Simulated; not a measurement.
# Run report: Fe, field-gradient calculation

Fe (P-1, 2 atoms in the cell), computed with DFT, PBEsol, PAW with the program's default frozen-core files, scalar-relativistic, spin-polarised.

The structure derives from a Materials Project entry. It belongs to a series of runs on one base structure; here: zz strain of +2 %, PAW files. Figures and captions count atoms from 1; the log counts them from 0 in places.

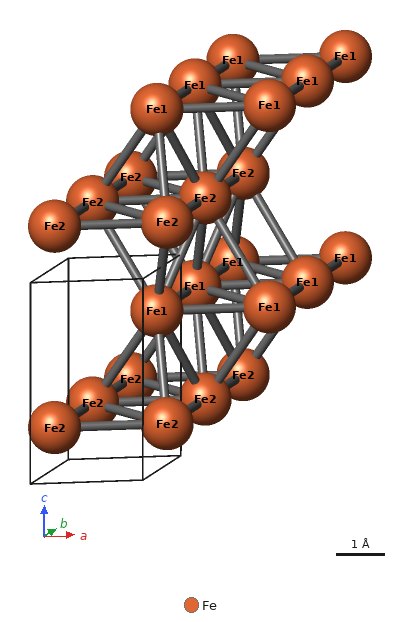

Fig. 1: The structure as given in the input (ball-and-stick view of the cell of the calculation, repeated 2 × 3 × 2, seen slightly off an axis; atoms are numbered from 1 in the order of the input). Near neighbours in the crystal (not all of them lie inside the picture): Fe has 12 Fe at 2.42 to 2.72 Å.

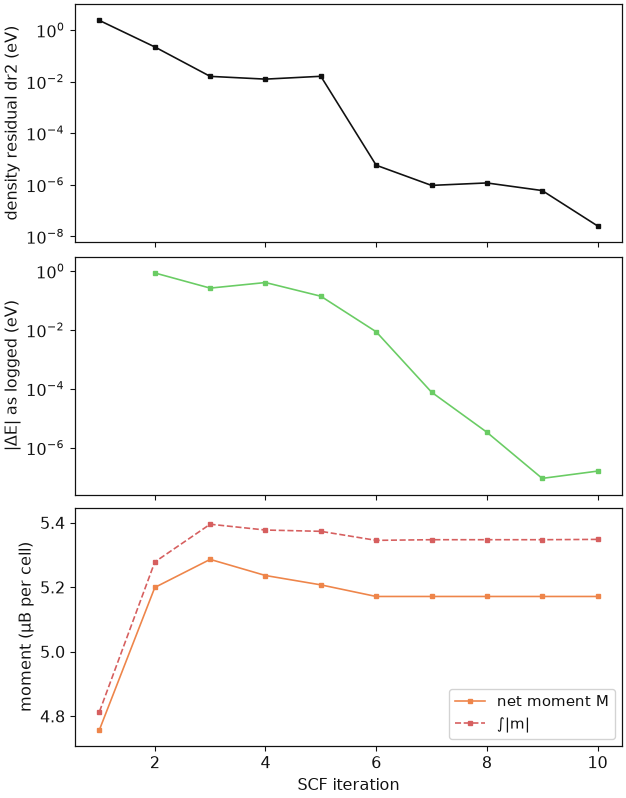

Fig. 2: Convergence of the self-consistent field: density residual dr2, size of the energy change and magnetic moment against the SCF iteration. The residual falls almost steadily, with no more than small rises. The net moment goes from 4.8 to 5.2 μB per cell.

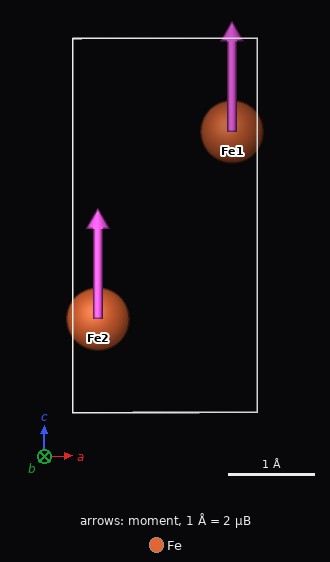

Fig. 3: Magnetic moments of the sites as pink arrows (ball-and-stick view of the cell of the calculation, along the b axis; atoms are numbered from 1 in the order of the input); small moments hardly show. The run is collinear, so the axis drawn is arbitrary. Site moments: Fe1, Fe2 (2.59 μB). They are counted near the atoms and needn't add up to the moment of the cell.

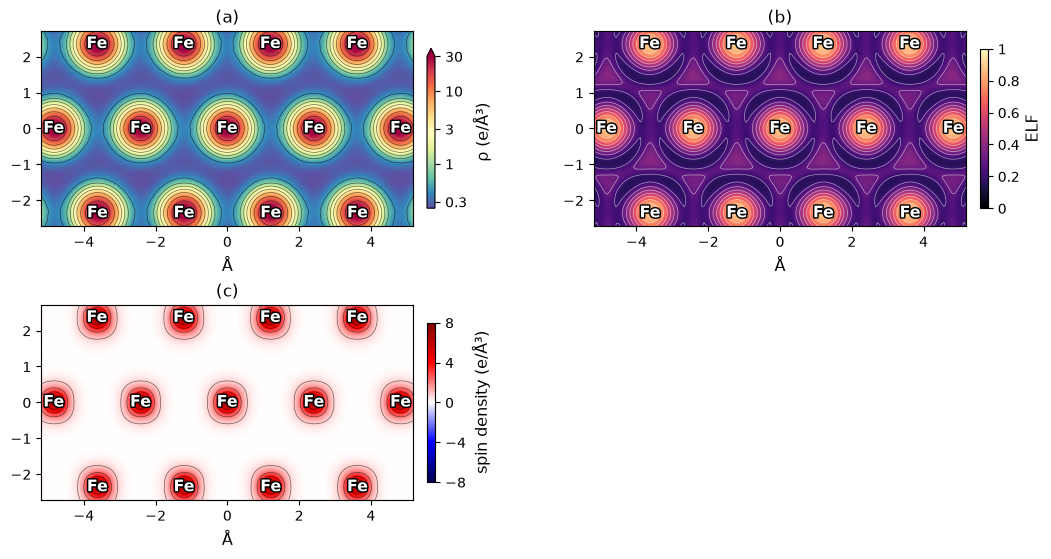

Fig. 4: (a) valence electron density; (b) electron localisation function; (c) magnetisation density (up minus down) on the (001) plane of the conventional cell. Fe–Fe (2.42 Å): ρ at the midpoint is about 0.39 e/Å³; the ELF is about 0.25 at the midpoint (no shared electron pair). Fe–Fe (2.65 Å): ρ at the midpoint is about 0.28 e/Å³; the ELF is about 0.30 at the midpoint (no localised pair between them). Away from the nuclei the density in this plane falls to 0.24 e/Å³ at its lowest. The strong features right at Fe lie inside the PAW spheres (semicore, d or f shells) and say nothing about bonding. The cell of the calculation (2 atoms) carries 5.2 μB net. Core electrons are frozen (PAW), so the fields are smoothed inside the atomic spheres.

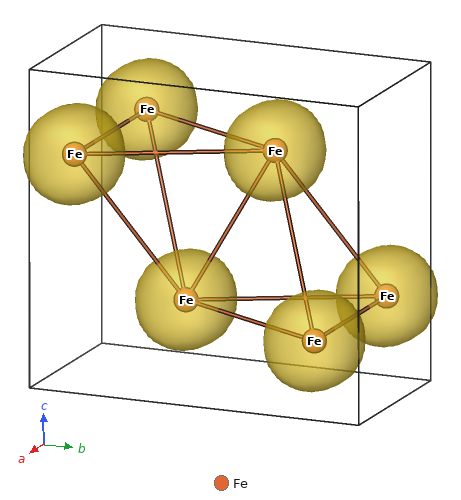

Fig. 5: Isosurface of the spin density (up minus down) at +0.5 e/Å³ (yellow), seen slightly off an axis. Sticks mark near contacts. The outline is the cell set on symmetry axes. The cell of the calculation (2 atoms) carries 5.2 μB net.

The input that produced these results follows, with the program's output.

**The input**
```yaml
crystal:
  lattice:
    - [2.4153734936, 0.0, 0.0]
    - [1.2012560615, 2.3586740141, 0.0]
    - [0.0072576999, -0.0001609533, 4.3585484894]
  atoms:
    - { symbol: Fe, position: [0.86300463, 0.77051534, 0.7500009], spin: 3.0 }
    - { symbol: Fe, position: [0.13699537, 0.22948466, 0.2499991], spin: 3.0 }
magnetization:
  spin_polarized: true
kpoints:
  mp_grid: { grid: [19, 17, 10] }
scf:
  occupations: { method: fermi_dirac, width: 0.05 }
hamiltonian:
  xc: pbesol
  pseudopotentials: { kind: paw }
output:
  forces: true
  stress: true
  eigenvalues: true
  efg: { contact_densities: true }
  write_density: true
  write_potential: true
  elf: true
  volumetric_format: npy
```

Launch command:
```bash
dft run input.yaml --threads 1 --pin off --max-ram 3072MiB --backend cpu --events-out ev --progress --plain --runs-dir out
```

**What the program printed**
```
Engine: dft, x86_64-unknown-linux-gnu
Pseudopotentials: kind: paw
Pseudopotential: Fe, paw, valence charge 16, recommended cutoff 420 eV (normal), Fe.paw
Functional definition: PBEsol
  exchange = pbesol_x
  correlation = pbesol_c
Crystal: 2 atoms, lattice volume = 24.831 Å³
Basis set: ecut = 420 eV, 491 PW (Γ), exchange–correlation on 36×36×60 points (8 copies of the dense FFT grid, shifted against one another)
Bands: 23, of which v1, the nominal top of the filled ones, is band 16 counted from 1 (15 counted from 0)
Symmetry: 2 space group operations
Space group: P-1 (ITA 2), of the structure as read, at distance tolerance 2.9e-5 Å
Magnetic group: BNS 2.4 (UNI 4), of the structure as read, at distance tolerance 2.9e-5 Å
k-points: 1616 of 3230
Non-local potential: Fe, projectors of the file, l = 0: 3, l = 1: 2, l = 2: 3, l = 3: 1
PAW form: soft (Blöchl's): semilocal exchange-correlation on the pseudo side does not see the compensation charge
PAW frozen core: Fe, regenerated for the run's functional, and the local potential with it (the file was generated under x = pbe(κ = 0.804, μ = 0.2195149727645171), c = pbe(β = 0.06672455060314922))
PAW one-centre angular grid: Fe, 590 points (default); XC on 64 Gauss nodes
Initial density: superposition of atomic densities (chi_scale 0.1, normalization cell)
Starting moments: Σ|m| = 6 μB on 2 of 2 sites
Initial wavefunctions: pseudopotential atomic-orbital guess
Functional: x = pbesol(κ = 0.804, μ = 0.12345679012345678), c = pbesol(β = 0.046)
SCF iter   1: F=—  HF=-8897.237465 eV  |F-HF|=—  |Δ(HF+E_count)|=         —  Δρ=9.36e-2 (↑9.36e-2 ↓4.47e-2)  dr2=2.35e0  dr2_m=4.15e-1  M=4.758 μB ∫|m|=4.814 μB  β_m=0.30  ethr=3.10e-3  ⟨swp⟩=4.5  Hψ=270442  notcnv=0
Mixer restart at iter 1: flushing history
preconditioner: auto → none  [metal: Δε(μ)=0.002 eV  Ē_g=8.077 eV  σ=0.050 eV  W_gap=0.01  n_scr=4 (ndim 8)  ℏωp=29.8 eV  f_vac=0.000  D(μ)=2.72/eV (n_scr^D=36)  sad-step TF]
SCF iter   2: F=—  HF=-8896.374478 eV  |F-HF|=—  |Δ(HF+E_count)|=   8.63e-1  Δρ=3.10e-2 (↑1.29e-2 ↓3.10e-2)  dr2=2.21e-1  dr2_m=5.91e-2  M=5.199 μB ∫|m|=5.278 μB  β_m=0.34  ethr=3.10e-3  ⟨swp⟩=2.7  Hψ=136145  notcnv=0  defer=4251
SCF iter   3: F=—  HF=-8896.638705 eV  |F-HF|=—  |Δ(HF+E_count)|=   2.64e-1  Δρ=1.91e-2 (↑1.91e-2 ↓1.54e-2)  dr2=1.60e-2  dr2_m=5.65e-2  M=5.286 μB ∫|m|=5.395 μB  β_m=0.58  ethr=6.90e-4  ⟨swp⟩=2.2  Hψ=105247  notcnv=0  defer=4252
SCF iter   4: F=—  HF=-8897.046571 eV  |F-HF|=—  |Δ(HF+E_count)|=   4.08e-1  Δρ=1.32e-2 (↑1.32e-2 ↓6.94e-3)  dr2=1.25e-2  dr2_m=1.99e-2  M=5.236 μB ∫|m|=5.377 μB  β_m=0.79  ethr=5.02e-5  ⟨swp⟩=2.6  Hψ=154056  notcnv=0  defer=4252
SCF iter   5: F=—  HF=-8897.186145 eV  |F-HF|=—  |Δ(HF+E_count)|=   1.40e-1  Δρ=9.63e-3 (↑9.63e-3 ↓1.13e-3)  dr2=1.61e-2  dr2_m=5.00e-3  M=5.207 μB ∫|m|=5.373 μB  β_m=0.82  ethr=3.90e-5  ⟨swp⟩=2.5  Hψ=135498  notcnv=0  defer=4227
SCF iter   6: F=—  HF=-8897.194820 eV  |F-HF|=—  |Δ(HF+E_count)|=   8.67e-3  Δρ=1.12e-3 (↑9.50e-4 ↓1.12e-3)  dr2=5.74e-6  dr2_m=2.40e-4  M=5.171 μB ∫|m|=5.345 μB  β_m=0.91  ethr=3.90e-5  ⟨swp⟩=2.5  Hψ=137689  notcnv=0  defer=4245
SCF iter   7: F=—  HF=-8897.194897 eV  |F-HF|=—  |Δ(HF+E_count)|=   7.72e-5  Δρ=4.04e-4 (↑4.00e-4 ↓4.04e-4)  dr2=9.48e-7  dr2_m=3.62e-5  M=5.171 μB ∫|m|=5.347 μB  β_m=0.95  ethr=1.79e-8  ⟨swp⟩=2.2  Hψ=131606  notcnv=0  defer=4235
SCF iter   8: F=—  HF=-8897.194894 eV  |F-HF|=—  |Δ(HF+E_count)|=   3.36e-6  Δρ=1.32e-4 (↑6.84e-5 ↓1.32e-4)  dr2=1.18e-6  dr2_m=2.18e-6  M=5.171 μB ∫|m|=5.347 μB  β_m=0.98  ethr=2.96e-9  ⟨swp⟩=2.1  Hψ=119871  notcnv=0  defer=4235
SCF iter   9: F=—  HF=-8897.194894 eV  |F-HF|=—  |Δ(HF+E_count)|=   9.06e-8  Δρ=3.65e-5 (↑2.21e-5 ↓3.65e-5)  dr2=5.98e-7  dr2_m=1.53e-7  M=5.171 μB ∫|m|=5.347 μB  β_m=0.74  ethr=2.96e-9  ⟨swp⟩=2.0  Hψ=98623  notcnv=0  defer=4235
SCF iter  10: F=-8897.194894 eV  HF=-8897.194894 eV  |F-HF|=1.98e-8  |Δ(HF+E_count)|=   1.60e-7  Δρ=4.74e-6 (↑4.22e-6 ↓4.74e-6)  dr2=2.55e-8  dr2_m=2.30e-9  M=5.171 μB ∫|m|=5.348 μB  ethr=3.13e-10  ⟨swp⟩=8.5  Hψ=461188  notcnv=0
SCF 1 converged in 10 iterations: F = -8897.194894 eV  dr2 = 2.55e-8
  greatest PAW one-centre occupation: 1.002 electrons in one spin orbital (limit 2), on the Fe atom at site 1 (counted from 0), in its partial waves of l = 1
SCF converged after 10 iterations
Magnetization: 5.1711 μB (18.5856 up, 13.4144 down)
Absolute magnetization: 5.3476 μB (∫|ρ↑−ρ↓|, with the PAW one-centre terms)
Spin contamination: 0.0802 ħ² per cell (⟨S²⟩ above its minimum at these occupations)
Per-site moments (μB) at R_I (Å): [(2.5926666469630364, 0.99634156611), (2.592666646963038, 0.99634156611)]
Free energy (F): -8897.194894 eV
Harris-Foulkes:  -8897.194894 eV  (|F-HF|=1.98e-8)
Internal energy: -8897.177640 eV  (E = F + TS)
E sigma→0 (E₀):  -8897.186267 eV
Entropy (-TS):   -0.017254 eV (-8.627 meV/atom)
Fermi energy:    16.684962 eV
--- Per-component energies (eV) ---
  E_band       = -479.553521
  E_kinetic    = 696.360327
  E_local      = -4360.732087  (includes V_loc(G=0)·N_el)
  E_nonlocal   = 444.423989
  E_hartree    = 1819.515649
  E_xc         = -232.043912
  E_vxc        = -299.936922  (∫ρ·V_xc dr)
  E_paw        = -2672.365762  (= ΣΔE_a)
  E_vpaw       = -598.705359  (= ΣTr[D̂ρ^β])
  E_aug_tail   = 0.001688  (compensation charges beyond the density's cutoff)
  E_ewald      = -4592.695935
  E_core_change = 0.358403  (= ΣΔE_core)
  E_smearing   = -0.017254  (= −TS)
  E_closure    = 0.000000  (closes the sum)
  Σ components = -8897.194894   (vs F -8897.194894, Δ=0.00e0)
--- Forces (eV/Å), atoms counted from 1 ---
  atom   1  Fe    -0.02238728     0.05823415    -0.00015033
  atom   2  Fe     0.02238728    -0.05823415     0.00015033
  max |Σ_I F_I| component: 0.00e0 eV/Å
--- Stress (GPa, compression-positive) ---
      -10.758885      -0.097379       0.046289
       -0.097356     -13.664397       0.000890
        0.046296       0.000893     -14.753355
  P = ⅓ Tr σ = -13.0589 GPa (-130.589 kbar)
--- PAW observables at the nuclei: V_zz in 10²¹ V/m², potentials from the cell's mean, atoms counted from 1 ---
  atom   1  Fe V_zz =    +0.911389   η = 0.3380   by run symmetry: allowed
            electrostatic potential = -3210.899962 V   contact ρ = 100350.256114 e/Å³   contact ρ_s (e/Å³): all electrons -4.404253, valence +2.122773
  atom   2  Fe V_zz =    +0.911389   η = 0.3380   by run symmetry: allowed
            electrostatic potential = -3210.899962 V   contact ρ = 100350.256114 e/Å³   contact ρ_s (e/Å³): all electrons -4.404253, valence +2.122773
--- Band table (eV; the first three rows and the last of 3232) ---
  k-point 0 ↑: bands = ["-71.2893", "-71.2460", "-37.5984", "-37.3625", "-37.3225", "-37.3071", "-37.2004", "-37.1930", "8.3054", "11.8514", "13.7867", "13.8095", "14.4821", "14.6166", "14.9441", "14.9925", "15.4803", "15.6756", "15.9941", "16.1250", "21.8396", "34.6485", "38.0760"]
  k-point 1 ↑: bands = ["-71.2883", "-71.2470", "-37.5918", "-37.3620", "-37.3284", "-37.3083", "-37.2002", "-37.1932", "8.3922", "11.8183", "13.7863", "13.8034", "14.4528", "14.6552", "14.9173", "14.9681", "15.5152", "15.6805", "15.6961", "16.0895", "22.3422", "34.7525", "37.2810"]
  k-point 2 ↑: bands = ["-71.2852", "-71.2501", "-37.5728", "-37.3642", "-37.3421", "-37.3120", "-37.1997", "-37.1937", "8.6490", "11.6903", "13.7874", "13.7926", "14.3701", "14.7290", "14.8592", "14.9097", "15.0499", "15.5960", "15.7429", "15.9871", "23.5975", "35.0278", "35.5536"]
  k-point 1615 ↓: bands = ["-68.2071", "-68.1831", "-34.7034", "-34.6596", "-34.5100", "-34.4520", "-34.3950", "-34.3526", "13.6813", "14.2649", "14.4218", "15.7609", "16.6805", "16.9783", "17.1831", "18.6687", "18.8305", "19.1105", "19.9403", "22.1970", "25.9757", "26.4402", "29.8753"]
```

**File rho_z.tsv**
```
# z_ang	rho[e/angstrom^3]	rho_spin[e/angstrom^3]
# format = dft-planar-average/11
# lattice	2.415373494	0.000000000	0.000000000
# lattice	1.201256062	2.358674014	0.000000000
# lattice	0.007257700	-0.000160953	4.358548489
# sites	2
# site	26	3.015508012	1.817273795	3.268915290
# site	26	0.608379243	0.541239266	1.089633200
0.000000	2.522669e-1	-3.692129e-4
0.145285	2.682908e-1	5.756550e-3
0.290570	3.278389e-1	2.502762e-2
0.435855	5.089784e-1	6.843564e-2
0.581141	9.263780e-1	1.547415e-1
0.726426	1.650936e0	2.925979e-1
0.871711	2.576098e0	4.528025e-1
1.016996	3.280792e0	5.626961e-1
1.162281	3.280769e0	5.626926e-1
1.307566	2.576047e0	4.527942e-1
1.452852	1.650886e0	2.925897e-1
1.598137	9.263423e-1	1.547371e-1
1.743422	5.089568e-1	6.843524e-2
1.888707	3.278259e-1	2.502971e-2
2.033992	2.682807e-1	5.759608e-3
2.179277	2.522573e-1	-3.659098e-4
2.324562	2.682807e-1	5.759608e-3
2.469848	3.278259e-1	2.502971e-2
2.615133	5.089568e-1	6.843524e-2
2.760418	9.263423e-1	1.547371e-1
2.905703	1.650886e0	2.925897e-1
3.050988	2.576047e0	4.527942e-1
3.196273	3.280769e0	5.626926e-1
3.341558	3.280792e0	5.626961e-1
3.486844	2.576098e0	4.528025e-1
3.632129	1.650936e0	2.925979e-1
3.777414	9.263780e-1	1.547415e-1
3.922699	5.089784e-1	6.843564e-2
4.067984	3.278389e-1	2.502762e-2
4.213269	2.682908e-1	5.756550e-3
```

**File v_z.tsv**
```
# z_ang	v_es[eV]	v_tot_up[eV]	v_tot_dn[eV]
# format = dft-planar-average/11
# xc	pbesol
# density_cutoff_ev	1680
# datasets	Fe=:simpson_from_first_knot:soft:shift=-844433
# lattice	2.415373494	0.000000000	0.000000000
# lattice	1.201256062	2.358674014	0.000000000
# lattice	0.007257700	-0.000160953	4.358548489
# sites	2
# site	26	3.015508012	1.817273795	3.268915290
# site	26	0.608379243	0.541239266	1.089633200
0.000000	1.697306e1	6.750827e0	6.416314e0
0.145285	1.639560e1	6.004696e0	5.830728e0
0.290570	1.431608e1	3.343942e0	3.512828e0
0.435855	1.079840e1	-1.127688e0	-6.326522e-1
0.581141	6.673390e0	-6.367846e0	-5.695956e0
0.726426	2.883276e0	-1.122049e1	-1.054303e1
0.871711	1.061633e-1	-1.483564e1	-1.424180e1
1.016996	-1.334444e0	-1.674228e1	-1.621984e1
1.162281	-1.334450e0	-1.674227e1	-1.621982e1
1.307566	1.061439e-1	-1.483561e1	-1.424175e1
1.452852	2.883241e0	-1.122045e1	-1.054296e1
1.598137	6.673324e0	-6.367811e0	-5.695893e0
1.743422	1.079828e1	-1.127698e0	-6.326300e-1
1.888707	1.431587e1	3.343846e0	3.512774e0
2.033992	1.639531e1	6.004502e0	5.830585e0
2.179277	1.697273e1	6.750589e0	6.416132e0
2.324562	1.639531e1	6.004502e0	5.830585e0
2.469848	1.431587e1	3.343846e0	3.512774e0
2.615133	1.079828e1	-1.127698e0	-6.326300e-1
2.760418	6.673324e0	-6.367811e0	-5.695893e0
2.905703	2.883241e0	-1.122045e1	-1.054296e1
3.050988	1.061439e-1	-1.483561e1	-1.424175e1
3.196273	-1.334450e0	-1.674227e1	-1.621982e1
3.341558	-1.334444e0	-1.674228e1	-1.621984e1
3.486844	1.061633e-1	-1.483564e1	-1.424180e1
3.632129	2.883276e0	-1.122049e1	-1.054303e1
3.777414	6.673390e0	-6.367846e0	-5.695956e0
3.922699	1.079840e1	-1.127688e0	-6.326522e-1
4.067984	1.431608e1	3.343942e0	3.512828e0
4.213269	1.639560e1	6.004696e0	5.830728e0
```

**Results in brief**

```tsv
quantity	value
outcome	converged
space group (tolerance 0.01 Å)	P-1 (2)
electrons treated	32
free energy	−8897.1949 eV
Fermi energy	16.685 eV
net moment of the cell	5.17 μB
integrated absolute moment	5.35 μB
pressure	−13.06 GPa
field gradient V_zz (10²¹ V/m²)	Fe 0.91, Fe 0.91
largest force (length of the vector)	0.062 eV/Å
hardware	1 thread of Intel Xeon (Sapphire Rapids), 64 GiB of memory available, shared host
wall time	2.3 min
peak memory	1.5 GiB
```

**Remarks**

The cell is under a tension of 13.1 GPa at this level, so it is not at its equilibrium volume.
